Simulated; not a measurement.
CaHCl

Input

```
crystal:
  lattice:
    - [3.7868450808, 0.0, 0.0]
    - [0.0, 3.7868450808, 0.0]
    - [0.0, 0.0, 7.2292776964]
  atoms:
    - { symbol: Ca, position: [0.0, 0.5, 0.1833083643] }
    - { symbol: Ca, position: [0.5, 0.0, 0.8166916357] }
    - { symbol: H, position: [0.0, 0.0, 0.0] }
    - { symbol: H, position: [0.5, 0.5, 0.0] }
    - { symbol: Cl, position: [0.0, 0.5, 0.6619308897] }
    - { symbol: Cl, position: [0.5, 0.0, 0.3380691103] }
basis:
  ecutwfc: 420
kpoints:
  mp_grid: { grid: [6, 6, 4] }
hamiltonian:
  xc: pbe
scf:
  occupations: { method: gaussian, width: 0.02 }
output:
  forces: true
  stress: true
  eigenvalues: true
  write_density: true
  write_potential: true
  elf: true
  volumetric_format: npy
relax:
  adjacent_minimum: "off"
  f_tol: 0.01
  max_steps: 80
  cell: { stress_tol: 0.05 }
```

Run with:

```sh
dft run input.yaml --threads 1 --pin off --max-ram 2560MiB --backend cpu --events-out ev --progress --plain --runs-dir out
```

Below, planes, directions and counts refer to the conventional cell (a = 3.75 Å, b = 3.75 Å, c = 7.65 Å, α = 90.00°, β = 90.00°, γ = 90.00°).

The fields are those of the run's last geometry, not of the input's.

Space group P4/nmm; started from the database_129 prototype, which need not be the ambient phase.

Method: DFT PBE, scalar-relativistic, plane waves, PAW.

Question: Predict the valence pseudo-density and electron localisation function between the atoms.

Answer: Ca–H (2.30 Å): the density is about 0.21 e/Å³ at the midpoint; the ELF climbs to about 1 towards the hydrogen.

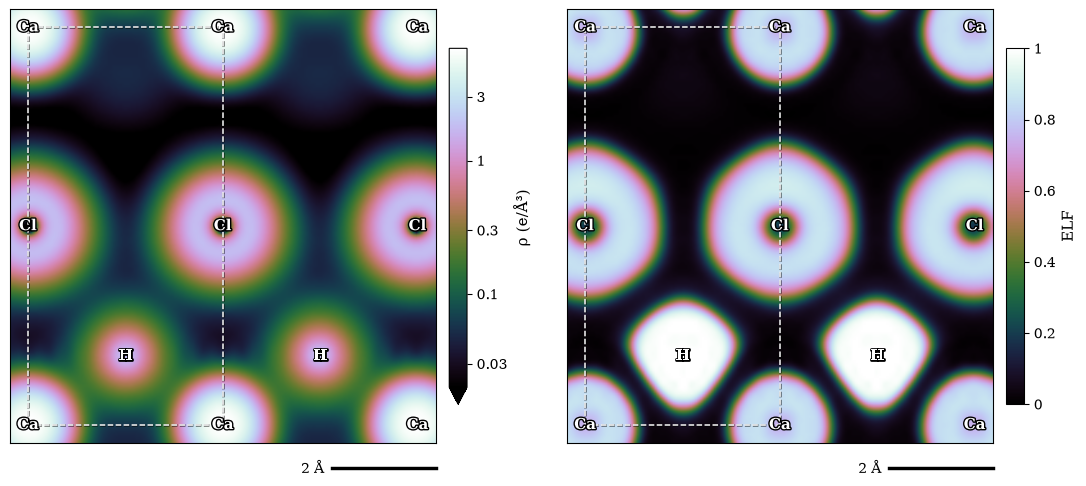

Computed valence pseudo-density and electron localisation function on the (100) plane of the conventional cell, in this order. 

The density is the valence pseudo-density of a PAW calculation; it isn't the true density close to the nuclei.

The PBE cell relaxation behind this (6 atoms in its input) needed 46 s on one thread of Arm Neoverse V2, with a peak memory of 0.38 GiB. The host was shared, so the time is rough. The program was a development build.
